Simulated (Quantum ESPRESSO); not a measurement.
**FeAgO2: parallel and opposed starts**

Does FeAgO2 prefer parallel or opposed moments?

Program: Quantum ESPRESSO 7.5. Level of theory: LDA; plane waves with GBRV 1.5 LDA potentials, no spin-orbit coupling. Results are calculated unless marked as measured.

The database entry behind the starting cell has ideal inner coordinates that were not refined, so it need not match the best structure at ambient conditions.

## 1. Set-up

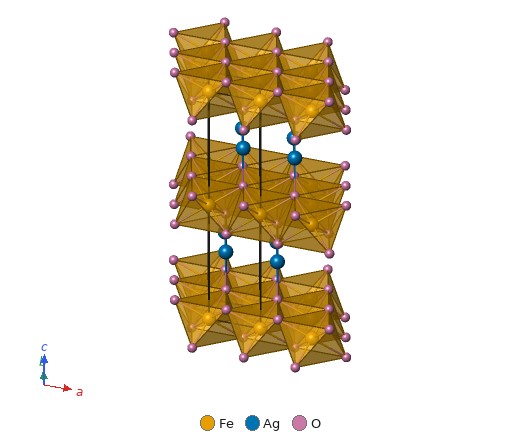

The cell as given, from a free direction (iron orange, silver blue, oxygen pink). 2×2×1 cells are drawn. Some periodic images of atoms are drawn too.

The cell comes from the Crystallography Open Database.

## 2. Run 1 (ferro ++)

The signs are those of the starting moments on the seeded atoms, the atoms that are given a moment.

Input file pw.in:

```
&CONTROL
  calculation = 'scf'
  prefix = 'pwscf'
  outdir = './tmp'
  pseudo_dir = './pseudo'
  disk_io = 'nowf'
/
&SYSTEM
  ibrav = 0
  celldm(1) = 8
  nat = 8
  ntyp = 3
  ecutwfc = 40
  ecutrho = 280
  nbnd = 64
  occupations = 'smearing'
  smearing = 'fd'
  degauss = 0.00367493
  nspin = 2
  starting_magnetization(1) = 0.25
  starting_magnetization(2) = 0
  starting_magnetization(3) = 0
/
&ELECTRONS
  conv_thr = 1.6d-08
  electron_maxstep = 150
  mixing_beta = 0.3
/
ATOMIC_SPECIES
Fe     55.8450 fe_lda_v1.5.uspp.F.UPF
Ag    107.8682 ag_lda_v1.4.uspp.F.UPF
O      15.9990 o_lda_v1.2.uspp.F.UPF
CELL_PARAMETERS alat
   0.7178597115922    0.0000000000000    0.0000000000000
  -0.3589298557961    0.6216847465920    0.0000000000000
   0.0000000000000    0.0000000000000    2.9278944143421
ATOMIC_POSITIONS crystal
Fe      0.0000000000    0.0000000000    0.0000000000
Fe      0.0000000000    0.0000000000    0.5000000000
Ag      0.3333333333    0.6666666667    0.2500000000
Ag      0.6666666667    0.3333333333    0.7500000000
O       0.3333333333    0.6666666667    0.0833000000
O       0.6666666667    0.3333333333    0.5833000000
O       0.3333333333    0.6666666667    0.4167000000
O       0.6666666667    0.3333333333    0.9167000000
K_POINTS automatic
8 8 2 0 0 0
```

The run is started by

```console
$ OMP_NUM_THREADS=1 mpirun -n 4 pw.x -nk 4 -in pw.in > pw.out
```

Log:

```text
Program PWSCF v.7.5 starts

     Message from routine setup:
     using ibrav=0 with symmetry is DISCOURAGED, use correct ibrav instead

     K-points division:     npool     =       4
     Subspace diagonalization in iterative solution of the eigenvalue problem:

     G-vector sticks info
     --------------------
     sticks:   dense  smooth     PW     G-vecs:    dense   smooth      PW
     Sum         649     367    109                53045    22877    3917

     Using Slab Decomposition

     bravais-lattice index     =            0
     lattice parameter (alat)  =       8.0000  a.u.
     unit-cell volume          =     669.0139 (a.u.)^3
     number of atoms/cell      =            8
     number of atomic types    =            3
     number of electrons       =        94.00
     number of Kohn-Sham states=           64
     kinetic-energy cutoff     =      40.0000  Ry
     charge density cutoff     =     280.0000  Ry
     scf convergence threshold =      1.6E-08
     mixing beta               =       0.3000
     number of iterations used =            8  plain     mixing
     Exchange-correlation= SLA  PZ   NOGX NOGC
                           (   1   1   0   0   0   0   0)

     celldm(1)=   8.000000  celldm(2)=   0.000000  celldm(3)=   0.000000
     celldm(4)=   0.000000  celldm(5)=   0.000000  celldm(6)=   0.000000

     crystal axes: (cart. coord. in units of alat)
               a(1) = (   0.717860   0.000000   0.000000 )
               a(2) = (  -0.358930   0.621685   0.000000 )
               a(3) = (   0.000000   0.000000   2.927894 )

     reciprocal axes: (cart. coord. in units 2 pi/alat)
               b(1) = (  1.393030  0.804266 -0.000000 )
               b(2) = (  0.000000  1.608532  0.000000 )
               b(3) = (  0.000000 -0.000000  0.341542 )

     PseudoPot. # 1 for Fe read from file:
     fe_lda_v1.5.uspp.F.UPF
     Pseudo is Ultrasoft + core correction, Zval = 16.0
     Generated by new atomic code, or converted to UPF format
     Using radial grid of  861 points,  6 beta functions with:
                l(1) =   0
                l(2) =   0
                l(3) =   1
                l(4) =   1
                l(5) =   2
                l(6) =   2
     Q(r) pseudized with  8 coefficients,  rinner =    1.000   1.000   1.000
                                                       1.000   1.000

     PseudoPot. # 2 for Ag read from file:
     ag_lda_v1.4.uspp.F.UPF
     Pseudo is Ultrasoft + core correction, Zval = 19.0
     Generated by new atomic code, or converted to UPF format
     Using radial grid of  887 points,  6 beta functions with:
                l(1) =   0
                l(2) =   0
                l(3) =   1
                l(4) =   1
                l(5) =   2
                l(6) =   2
     Q(r) pseudized with  6 coefficients,  rinner =    1.300   1.300   1.300
                                                       1.300   1.300

     PseudoPot. # 3 for O  read from file:
     o_lda_v1.2.uspp.F.UPF
     Pseudo is Ultrasoft + core correction, Zval =  6.0
     Generated by new atomic code, or converted to UPF format
     Using radial grid of  737 points,  5 beta functions with:
                l(1) =   0
                l(2) =   0
                l(3) =   1
                l(4) =   1
                l(5) =   2
     Q(r) pseudized with  8 coefficients,  rinner =    0.900   0.900   0.900
                                                       0.900   0.900

     atomic species   valence    mass     pseudopotential
     Fe               16.00    55.84500     Fe( 1.00)
     Ag               19.00   107.86820     Ag( 1.00)
     O                 6.00    15.99900     O ( 1.00)

     Starting magnetic structure
     atomic species   magnetization
     Fe              0.250
     Ag              0.000
     O               0.000

     24 Sym. Ops., with inversion, found (12 have fractional translation)

   Cartesian axes

     site n.     atom                  positions (alat units)
         1        Fe     tau(   1) = (   0.0000000   0.0000000   0.0000000  )
         2        Fe     tau(   2) = (   0.0000000   0.0000000   1.4639472  )
         3        Ag     tau(   3) = (  -0.0000000   0.4144565   0.7319736  )
         4        Ag     tau(   4) = (   0.3589299   0.2072282   2.1959208  )
         5        O      tau(   5) = (  -0.0000000   0.4144565   0.2438936  )
         6        O      tau(   6) = (   0.3589299   0.2072282   1.7078408  )
         7        O      tau(   7) = (  -0.0000000   0.4144565   1.2200536  )
         8        O      tau(   8) = (   0.3589299   0.2072282   2.6840008  )

     number of k points=    20  Fermi-Dirac smearing, width (Ry)=  0.0037
                       cart. coord. in units 2pi/alat
        k(    1) = (   0.0000000   0.0000000   0.0000000), wk =   0.0078125
        k(    2) = (   0.0000000   0.0000000  -0.1707712), wk =   0.0078125
        k(    3) = (   0.0000000   0.2010665   0.0000000), wk =   0.0468750
        k(    4) = (   0.0000000   0.2010665  -0.1707712), wk =   0.0468750
        k(    5) = (   0.0000000   0.4021331   0.0000000), wk =   0.0468750
        [... 15 further k-points ...]

     Dense  grid:    53045 G-vectors     FFT dimensions: (  32,  32, 128)

     Smooth grid:    22877 G-vectors     FFT dimensions: (  24,  24,  96)

     Check: negative core charge=   -0.000026
     Generating pointlists ...
     new r_m :   0.1984 (alat units)  1.5869 (a.u.) for type    1
     new r_m :   0.2013 (alat units)  1.6107 (a.u.) for type    2
     new r_m :   0.1984 (alat units)  1.5869 (a.u.) for type    3

     Initial potential from superposition of free atoms

     starting charge      90.9999, renormalised to      94.0000
     Starting wfcs are   68 randomized atomic wfcs

     Self-consistent Calculation

     iteration #  1     ecut=    40.00 Ry     beta= 0.30
     Davidson diagonalization with overlap
     ethr =  1.00E-02,  avg # of iterations =  4.2

     total energy              =   -1185.65359257 Ry
     estimated scf accuracy    <      83.16311199 Ry

     total magnetization       =     0.26 Bohr mag/cell
     absolute magnetization    =     0.91 Bohr mag/cell

     iteration #  2     ecut=    40.00 Ry     beta= 0.30
     Davidson diagonalization with overlap
     ethr =  1.00E-02,  avg # of iterations =  4.6

     total energy              =   -1213.99480410 Ry
     estimated scf accuracy    <     196.46047686 Ry

     total magnetization       =     0.24 Bohr mag/cell
     absolute magnetization    =     0.35 Bohr mag/cell

     iteration #  3     ecut=    40.00 Ry     beta= 0.30
     Davidson diagonalization with overlap
     ethr =  1.00E-02,  avg # of iterations =  5.1

     total energy              =   -1219.71995497 Ry
     estimated scf accuracy    <      25.04136946 Ry

     total magnetization       =     4.99 Bohr mag/cell
     absolute magnetization    =     5.10 Bohr mag/cell

     [... further iterations left out ...]

     iteration # 19     ecut=    40.00 Ry     beta= 0.30
     Davidson diagonalization with overlap
     ethr =  6.74E-09,  avg # of iterations =  2.5

     total energy              =   -1221.01717061 Ry
     estimated scf accuracy    <       0.00000262 Ry

     total magnetization       =     8.25 Bohr mag/cell
     absolute magnetization    =     8.26 Bohr mag/cell

     iteration # 20     ecut=    40.00 Ry     beta= 0.30
     Davidson diagonalization with overlap
     ethr =  2.78E-09,  avg # of iterations =  2.0

     total energy              =   -1221.01717343 Ry
     estimated scf accuracy    <       0.00000105 Ry

     total magnetization       =     8.28 Bohr mag/cell
     absolute magnetization    =     8.28 Bohr mag/cell

     iteration # 21     ecut=    40.00 Ry     beta= 0.30
     Davidson diagonalization with overlap
     ethr =  1.12E-09,  avg # of iterations =  1.6

     total energy              =   -1221.01717362 Ry
     estimated scf accuracy    <       0.00000008 Ry

     total magnetization       =     8.27 Bohr mag/cell
     absolute magnetization    =     8.27 Bohr mag/cell

     iteration # 22     ecut=    40.00 Ry     beta= 0.30
     Davidson diagonalization with overlap
     ethr =  8.59E-11,  avg # of iterations =  2.8

     Magnetic moment per site  (integrated on atomic sphere of radius R)
     atom   1 (R=0.198)  charge= 13.1809  magn=  3.3385
     atom   2 (R=0.198)  charge= 13.1809  magn=  3.3385
     atom   3 (R=0.201)  charge= 15.3198  magn=  0.0332
     atom   4 (R=0.201)  charge= 15.3198  magn=  0.0332
     atom   5 (R=0.198)  charge=  5.5059  magn=  0.2022
     atom   6 (R=0.198)  charge=  5.5059  magn=  0.2022
     atom   7 (R=0.198)  charge=  5.5059  magn=  0.2022
     atom   8 (R=0.198)  charge=  5.5059  magn=  0.2022

     End of self-consistent calculation

     [... lines left out ...]
     the Fermi energy is    11.4965 ev

!    total energy              =   -1221.01717395 Ry
     estimated scf accuracy    <       0.00000001 Ry
     smearing contrib. (-TS)   =      -0.00596137 Ry
     internal energy E=F+TS    =   -1221.01121258 Ry

     The total energy is F=E-TS. E is the sum of the following terms:
     one-electron contribution =    -638.72171779 Ry
     hartree contribution      =     361.11006511 Ry
     xc contribution           =    -143.22164001 Ry
     ewald contribution        =    -800.17791989 Ry

     total magnetization       =     8.27 Bohr mag/cell
     absolute magnetization    =     8.28 Bohr mag/cell

     convergence has been achieved in  22 iterations

=------------------------------------------------------------------------------=
   JOB DONE.
=------------------------------------------------------------------------------=
```

Elapsed: 46 s, on 4 MPI ranks of AMD EPYC 9R14 (Zen 4), shared host; peak memory 0.71 GiB; 3.1 min of CPU time.

Spin moment in the atom's sphere by atom:

```csv
atom,spin moment in the atom's sphere (μB)
Fe1,3.34
Fe2,3.34
Ag3,0.03
Ag4,0.03
O5,0.20
O6,0.20
O7,0.20
O8,0.20
```

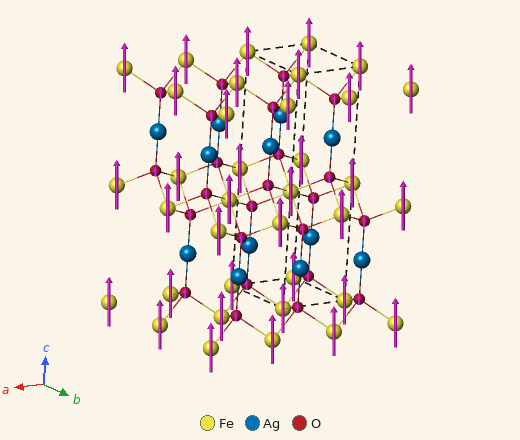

Spin moment in the atom's sphere as arrows, the longest 3.34 μB. Up and down stand for the sign. Arrows give size and sign along the axis of quantisation, drawn up and down the page. Each arrow also spans its atom, so small moments look longer than they are. Bonds to atoms that aren't drawn are left out. 3×2×1 cells are drawn. Some periodic images of atoms are drawn too.

Read from the output:

* smearing term TS: 0.08111 eV
* magnetization: 8.273 μB
* absolute magnetization: 8.276 μB
* final state: ferromagnetic

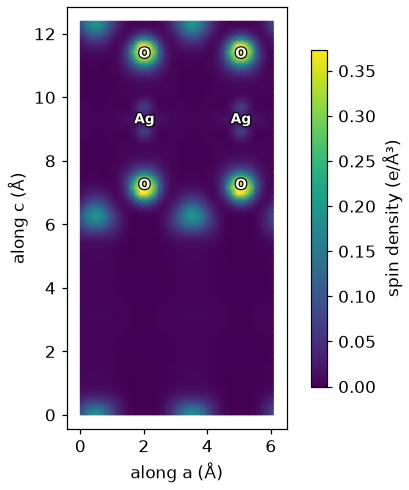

Spin density in the ac plane at fractional y = 0.333, with atoms of Ag and O within 0.2 Å of it.

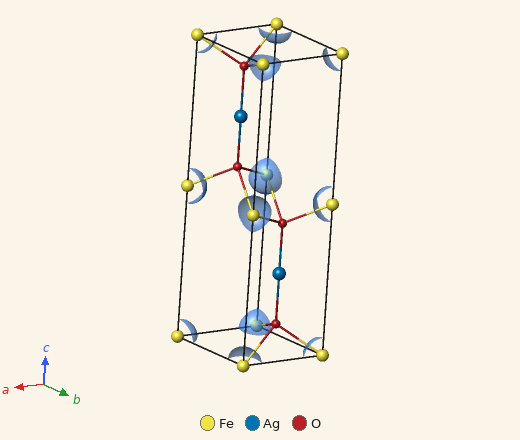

Surface of spin density = 0.51 e/Å³, which holds about 70 % of the integral of its size. Bonds to atoms that aren't drawn are left out.

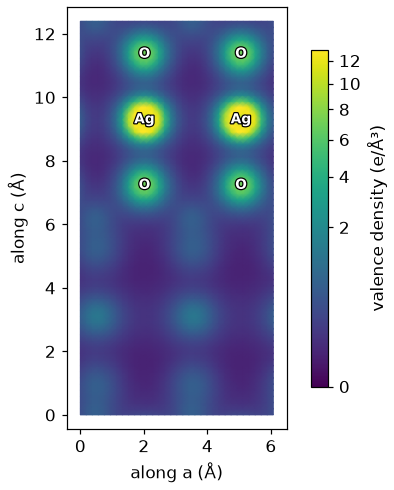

Valence density in the ac plane at fractional y = 0.333, with atoms of Ag and O within 0.2 Å of it. It is the smooth field of the valence electrons, not physical close to the nuclei. The colour scale is stretched toward low values.

(Part 1 of 2 ends here.)

[Logs and program files are shortened in this print: banners, set-up blocks, solver, clock and traceback lines can be left out without a mark of their own.]

[Logs are printed without paths, hosts, clocks, repeated set-up lines and the standing remarks that a program may print on its own settings, such as how far it seeks lower states.]

[Hosts, paths, dates, database ids (printed as entryN), source tags and the programs' standing remarks are cut or masked in the printed files.]

[Where a cell is said to come from a database of computed structures, the database is the Materials Project.]
